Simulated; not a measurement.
# C$_{2}$H$_{4}$Cl$_{2}$Si: molecular dynamics (part 1 of 2)

- system: C$_{2}$H$_{4}$Cl$_{2}$Si, SMILES ClC1C[SiH]1Cl
- method: UKS BLYP-d4/def2-SVP

The geometry comes from this level: PBE0-D4/def2-TZVP.

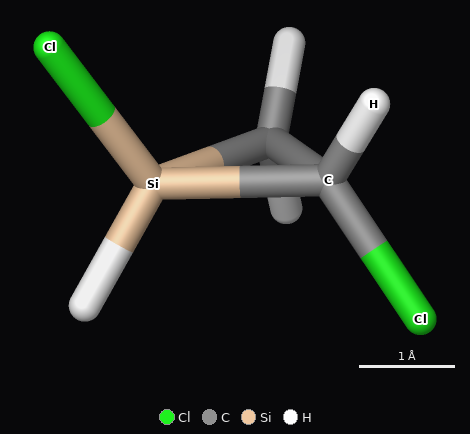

Figure 1. The starting structure (stick view, seen at a tilt). Bond lengths as drawn: Cl–Si 2.04 Å, C–C 1.55 Å, C–Cl 1.76 Å, C–H 1.08 to 1.09 Å, C–Si 1.83 to 1.84 Å and H–Si 1.47 Å.

## The input
```yaml
crystal:
  periodic: [false, false, false]
  atoms:
    - {symbol: Cl, position_ang: [-1.044019, -1.744467, 1.320906]}
    - {symbol: C, position_ang: [-0.269916, -0.234178, 0.857391]}
    - {symbol: C, position_ang: [0.944296, -0.329757, -0.102104]}
    - {symbol: Si, position_ang: [-0.516571, 0.539571, -0.792778]}
    - {symbol: Cl, position_ang: [-0.533663, 2.570023, -0.961350]}
    - {symbol: H, position_ang: [-0.111508, 0.396473, 1.725711]}
    - {symbol: H, position_ang: [1.840757, 0.187768, 0.224652]}
    - {symbol: H, position_ang: [1.148320, -1.325155, -0.487068]}
    - {symbol: H, position_ang: [-1.369296, -0.106479, -1.802661]}
basis:
  gaussian: {orbitals: def2-SVP}
magnetization: {spin_polarized: true, initial_magnetization: 0}
hamiltonian: {xc: {name: BLYP}, dispersion: d4}
md: {timestep: 0.5 fs, n_steps: 20, ensemble: nve, temperature: 300, initial_velocities: maxwell_boltzmann, seed: 201}
```

Run on 4 threads of Arm Neoverse V2, 23 GiB of memory available, shared host.

Launched with:
```bash
dft run in.yaml --threads 4 --pin off --events-out ev --progress --plain --max-ram 10444MiB
```

## The program's output
```
Functional definition: BLYP
  name "BLYP"
  cite "Becke, Phys. Rev. A 38, 3098 (1988) doi:10.1103/PhysRevA.38.3098"
  cite "Lee, Yang & Parr, Phys. Rev. B 37, 785 (1988) doi:10.1103/PhysRevB.37.785"
  parameter beta = 0.0042
  parameter a = 0.04918
  parameter b = 0.132
  parameter c = 0.2533
  parameter d = 0.349
  exchange = b88_x(beta = beta)
  correlation = lyp_c(a = a, b = b, c = c, d = d)
1134 factors; their error is unknown
mean field evaluation 1: about -35037.5387 eV, gradient 4.6e1 eV
mean field evaluation 2: about -34990.4652 eV, gradient 9.5e1 eV
mean field evaluation 4: about -35048.2648 eV, gradient 7.7e0 eV
mean field evaluation 8: about -35048.5643 eV, gradient 1.2e-1 eV
mean field evaluation 16: about -35048.4843 eV, gradient 2.6e-4 eV
mean field -35048.48431126 eV, -1288.0080417229 hartree, gradient 2.2e-5 eV, S^2 0.000000; 0 other end points of the search recorded, 0 dependent functions left out
the calculation of the forces begins
reference -35048.48463577 eV, -1288.0080536484 hartree; 32, 32 occupied and 70, 70 virtual orbitals, 1134 factors
md step     0: t =     0.00 fs  T =   300.0 K  F+E_penalty+E_count = -35049.03536627 eV  E_kin = 0.271446 eV  conserved = -35048.76392027 eV  (31 SCF iters)
these checks for a lower state are left out or cut short: starts, cluster_reference, orbital_swaps, neighbouring_geometries, increment
1134 factors; their error is unknown
mean field -35048.46909044 eV, -1288.0074823681 hartree, gradient 1.4e-5 eV, S^2 0.000000; 0 other end points of the search recorded, 0 dependent functions left out
[... from here on the field's lines of each further geometry are left out, up to the last ...]
md step     1: t =     0.50 fs  T =   283.6 K  F+E_penalty+E_count = -35049.02036791 eV  E_kin = 0.256640 eV  conserved = -35048.76372762 eV  (32 SCF iters, 3 dispersion substeps)
md step     2: t =     1.00 fs  T =   265.7 K  F+E_penalty+E_count = -35049.00399142 eV  E_kin = 0.240450 eV  conserved = -35048.76354110 eV  (32 SCF iters, 3 dispersion substeps)
md step     3: t =     1.50 fs  T =   249.5 K  F+E_penalty+E_count = -35048.98915293 eV  E_kin = 0.225725 eV  conserved = -35048.76342793 eV  (32 SCF iters, 3 dispersion substeps)
md step     4: t =     2.00 fs  T =   236.7 K  F+E_penalty+E_count = -35048.97762581 eV  E_kin = 0.214202 eV  conserved = -35048.76342344 eV  (32 SCF iters, 3 dispersion substeps)
md step     5: t =     2.50 fs  T =   227.7 K  F+E_penalty+E_count = -35048.96949859 eV  E_kin = 0.205985 eV  conserved = -35048.76351384 eV  (32 SCF iters, 3 dispersion substeps)
md step     6: t =     3.00 fs  T =   220.7 K  F+E_penalty+E_count = -35048.96338324 eV  E_kin = 0.199738 eV  conserved = -35048.76364509 eV  (32 SCF iters, 3 dispersion substeps)
md step     7: t =     3.50 fs  T =   213.8 K  F+E_penalty+E_count = -35048.95723411 eV  E_kin = 0.193481 eV  conserved = -35048.76375353 eV  (32 SCF iters, 3 dispersion substeps)
md step     8: t =     4.00 fs  T =   205.0 K  F+E_penalty+E_count = -35048.94932499 eV  E_kin = 0.185529 eV  conserved = -35048.76379581 eV  (32 SCF iters, 3 dispersion substeps)
md step     9: t =     4.50 fs  T =   193.6 K  F+E_penalty+E_count = -35048.93893321 eV  E_kin = 0.175172 eV  conserved = -35048.76376158 eV  (33 SCF iters, 3 dispersion substeps)
md step    10: t =     5.00 fs  T =   180.0 K  F+E_penalty+E_count = -35048.92652127 eV  E_kin = 0.162852 eV  conserved = -35048.76366933 eV  (33 SCF iters, 3 dispersion substeps)
md step    11: t =     5.50 fs  T =   165.7 K  F+E_penalty+E_count = -35048.91347248 eV  E_kin = 0.149920 eV  conserved = -35048.76355225 eV  (33 SCF iters, 3 dispersion substeps)
md step    12: t =     6.00 fs  T =   152.7 K  F+E_penalty+E_count = -35048.90158411 eV  E_kin = 0.138140 eV  conserved = -35048.76344400 eV  (33 SCF iters, 3 dispersion substeps)
md step    13: t =     6.50 fs  T =   142.7 K  F+E_penalty+E_count = -35048.89253137 eV  E_kin = 0.129160 eV  conserved = -35048.76337116 eV  (33 SCF iters, 3 dispersion substeps)
md step    14: t =     7.00 fs  T =   137.1 K  F+E_penalty+E_count = -35048.88744148 eV  E_kin = 0.124093 eV  conserved = -35048.76334876 eV  (34 SCF iters, 3 dispersion substeps)
md step    15: t =     7.50 fs  T =   136.2 K  F+E_penalty+E_count = -35048.88664965 eV  E_kin = 0.123270 eV  conserved = -35048.76337984 eV  (33 SCF iters, 3 dispersion substeps)
md step    16: t =     8.00 fs  T =   139.5 K  F+E_penalty+E_count = -35048.88965247 eV  E_kin = 0.126196 eV  conserved = -35048.76345629 eV  (34 SCF iters, 3 dispersion substeps)
md step    17: t =     8.50 fs  T =   145.5 K  F+E_penalty+E_count = -35048.89524828 eV  E_kin = 0.131691 eV  conserved = -35048.76355732 eV  (33 SCF iters, 3 dispersion substeps)
md step    18: t =     9.00 fs  T =   152.7 K  F+E_penalty+E_count = -35048.90185502 eV  E_kin = 0.138199 eV  conserved = -35048.76365642 eV  (33 SCF iters, 3 dispersion substeps)
md step    19: t =     9.50 fs  T =   159.4 K  F+E_penalty+E_count = -35048.90795309 eV  E_kin = 0.144232 eV  conserved = -35048.76372097 eV  (33 SCF iters, 3 dispersion substeps)
the calculation of the forces begins
reference -35048.36592681 eV, -1288.0036911746 hartree; 32, 32 occupied and 70, 70 virtual orbitals, 1134 factors
1134 factors; their error is unknown
mean field evaluation 192: about -35048.3655 eV, gradient 1.6e-1 eV
mean field -35048.36560027 eV, -1288.0036791744 hartree, gradient 1.8e-5 eV, S^2 0.000000; 1 other end points of the search recorded, 0 dependent functions left out
the calculation of the forces begins
reference -35048.36592681 eV, -1288.0036911746 hartree; 32, 32 occupied and 70, 70 virtual orbitals, 1134 factors
md step    20: t =    10.00 fs  T =   164.5 K  F+E_penalty+E_count = -35048.91259536 eV  E_kin = 0.148873 eV  conserved = -35048.76372256 eV  (32 SCF iters, 3 dispersion substeps)
```

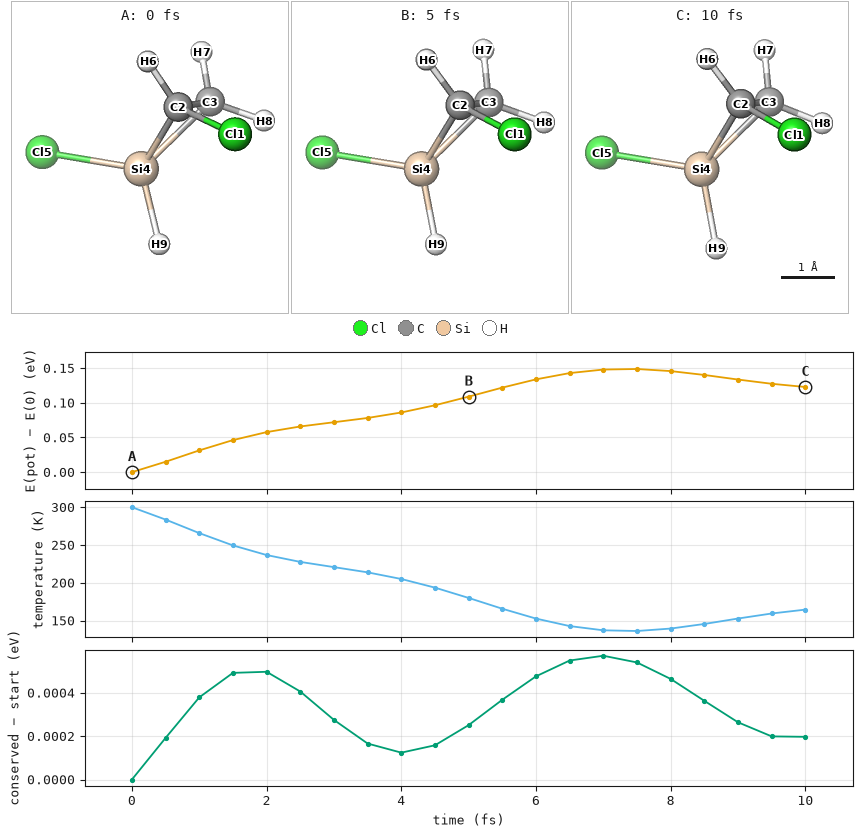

Figure 2. Frames of the molecular dynamics (ball-and-stick, seen at a tilt) above the curves, on which the letters mark them. The trajectory kept here has 21 frames over 10 fs. The temperature starts at 300 K, ranges from 136 to 300 K and averages 152 K over the second half. The potential energy ends 0.123 eV above its first value. The conserved quantity stays within 0.00057 eV. After an unweighted best fit of the last frame on the first, the root-mean-square displacement is 0.07 Å, and H9 has moved furthest (0.13 Å).

```
Total energy: -35048.91292190 eV, -1288.0237928734 hartree
Atom 0 at    -1.066520    -1.742983     1.335035 Å, force    -0.118509    -0.585679     0.322564 eV/Å
Atom 1 at    -0.200751    -0.263727     0.891097 Å, force    -1.238433     0.747414    -0.626439 eV/Å
Atom 2 at     0.932692    -0.321066    -0.106039 Å, force     1.517406    -0.399348     0.026816 eV/Å
Atom 3 at    -0.489314     0.544707    -0.831654 Å, force    -1.162202    -0.497438    -0.107814 eV/Å
Atom 4 at    -0.553650     2.569595    -0.950523 Å, force     0.067686     1.141029    -0.062699 eV/Å
Atom 5 at    -0.054841     0.424491     1.734245 Å, force    -0.017778    -0.022779     0.192749 eV/Å
Atom 6 at     1.861764     0.125638     0.266351 Å, force     0.323262     0.215378    -0.208067 eV/Å
Atom 7 at     1.122774    -1.295247    -0.551616 Å, force     0.134666    -0.604691    -0.143239 eV/Å
Atom 8 at    -1.372507    -0.033967    -1.937599 Å, force     0.493902     0.006113     0.606129 eV/Å
Dipole moment:     0.210135     0.041938    -0.127199 e Å
```

## Trajectory as extended XYZ (Å, eV, eV/Å), 21 frames, from step=0 to step=20
```
9
Properties=species:S:1:pos:R:3:forces:R:3 step=0 time_fs=0.0 energy=-35049.03537 temperature=300.0
Cl   -1.0440   -1.7445    1.3209   -0.4578  -0.8222   0.2811
C    -0.2699   -0.2342    0.8574    0.0764   0.0748   0.0673
C     0.9443   -0.3298   -0.1021    0.1837  -0.0125  -0.0037
Si   -0.5166    0.5396   -0.7928   -0.4217  -0.1340  -0.5160
Cl   -0.5337    2.5700   -0.9614    0.0067   0.8830  -0.0835
H    -0.1115    0.3965    1.7257    0.0893   0.4025   0.4761
H     1.8408    0.1878    0.2247    0.5204   0.2837   0.1500
H     1.1483   -1.3252   -0.4871    0.1403  -0.5380  -0.2015
H    -1.3693   -0.1065   -1.8027   -0.1373  -0.1372  -0.1698
9
Properties=species:S:1:pos:R:3:forces:R:3 step=1 time_fs=0.5 energy=-35049.02037 temperature=283.6
Cl   -1.0449   -1.7439    1.3214   -0.4498  -0.8333   0.2926
C    -0.2651   -0.2367    0.8590   -0.0870   0.0047  -0.1646
C     0.9408   -0.3276   -0.1019    0.2076  -0.2713  -0.1068
Si   -0.5147    0.5397   -0.7947   -0.3867  -0.0439  -0.3475
Cl   -0.5347    2.5693   -0.9608    0.0129   0.9151  -0.0808
H    -0.1097    0.3946    1.7196    0.1217   0.5229   0.6657
H     1.8347    0.1796    0.2289    0.6972   0.3961   0.1939
H     1.1474   -1.3239   -0.4913    0.1117  -0.4581  -0.1713
H    -1.3638   -0.0943   -1.8021   -0.2277  -0.2322  -0.2812
9
Properties=species:S:1:pos:R:3:forces:R:3 step=2 time_fs=1.0 energy=-35049.00399 temperature=265.7
Cl   -1.0458   -1.7433    1.3219   -0.4405  -0.8417   0.3035
C    -0.2603   -0.2392    0.8607   -0.2418  -0.0301  -0.3343
C     0.9373   -0.3256   -0.1018    0.2953  -0.5267  -0.2048
Si   -0.5129    0.5399   -0.7967   -0.3582   0.0417  -0.1901
Cl   -0.5357    2.5687   -0.9602    0.0188   0.9457  -0.0779
H    -0.1075    0.3940    1.7150    0.1429   0.6031   0.7973
H     1.8304    0.1724    0.2337    0.8171   0.4717   0.2166
H     1.1467   -1.3237   -0.4959    0.0771  -0.3440  -0.1263
H    -1.3589   -0.0827   -1.8023   -0.3107  -0.3198  -0.3840
9
Properties=species:S:1:pos:R:3:forces:R:3 step=3 time_fs=1.5 energy=-35048.98915 temperature=249.5
Cl   -1.0468   -1.7428    1.3224   -0.4300  -0.8474   0.3138
C    -0.2555   -0.2417    0.8622   -0.3844  -0.0163  -0.4250
C     0.9338   -0.3236   -0.1017    0.4582  -0.7579  -0.2861
Si   -0.5111    0.5401   -0.7987   -0.3419   0.1186  -0.0511
Cl   -0.5367    2.5681   -0.9596    0.0244   0.9747  -0.0749
H    -0.1050    0.3949    1.7123    0.1502   0.6298   0.8544
H     1.8280    0.1663    0.2389    0.8646   0.5035   0.2115
H     1.1462   -1.3243   -0.5008    0.0394  -0.2092  -0.0713
H    -1.3547   -0.0718   -1.8033   -0.3804  -0.3957  -0.4713
9
Properties=species:S:1:pos:R:3:forces:R:3 step=4 time_fs=2.0 energy=-35048.97763 temperature=236.7
Cl   -1.0478   -1.7424    1.3230   -0.4183  -0.8508   0.3232
C    -0.2508   -0.2443    0.8637   -0.5131   0.0523  -0.4299
C     0.9305   -0.3218   -0.1016    0.6974  -0.9496  -0.3420
Si   -0.5094    0.5403   -0.8007   -0.3429   0.1826   0.0628
Cl   -0.5378    2.5676   -0.9590    0.0297   1.0021  -0.0720
H    -0.1022    0.3973    1.7117    0.1429   0.5969   0.8301
H     1.8277    0.1614    0.2447    0.8339   0.4903   0.1756
H     1.1458   -1.3254   -0.5059    0.0017  -0.0678  -0.0117
H    -1.3515   -0.0619   -1.8055   -0.4313  -0.4559  -0.5362
9
Properties=species:S:1:pos:R:3:forces:R:3 step=5 time_fs=2.5 energy=-35048.96950 temperature=227.7
Cl   -1.0488   -1.7420    1.3236   -0.4055  -0.8520   0.3317
C    -0.2463   -0.2468    0.8651   -0.6275   0.1738  -0.3550
C     0.9273   -0.3202   -0.1016    1.0028  -1.0932  -0.3683
Si   -0.5076    0.5404   -0.8027   -0.3651   0.2304   0.1466
Cl   -0.5388    2.5672   -0.9585    0.0347   1.0275  -0.0691
H    -0.0990    0.4011    1.7131    0.1225   0.5066   0.7296
H     1.8293    0.1576    0.2508    0.7302   0.4369   0.1105
H     1.1454   -1.3267   -0.5110   -0.0332   0.0676   0.0474
H    -1.3493   -0.0531   -1.8090   -0.4589  -0.4976  -0.5734
```

Run time: the run behind this (9 atoms in its input) needed 33 s of wall time on 4 threads of Arm Neoverse V2. The machine was shared, and the program was a development build.
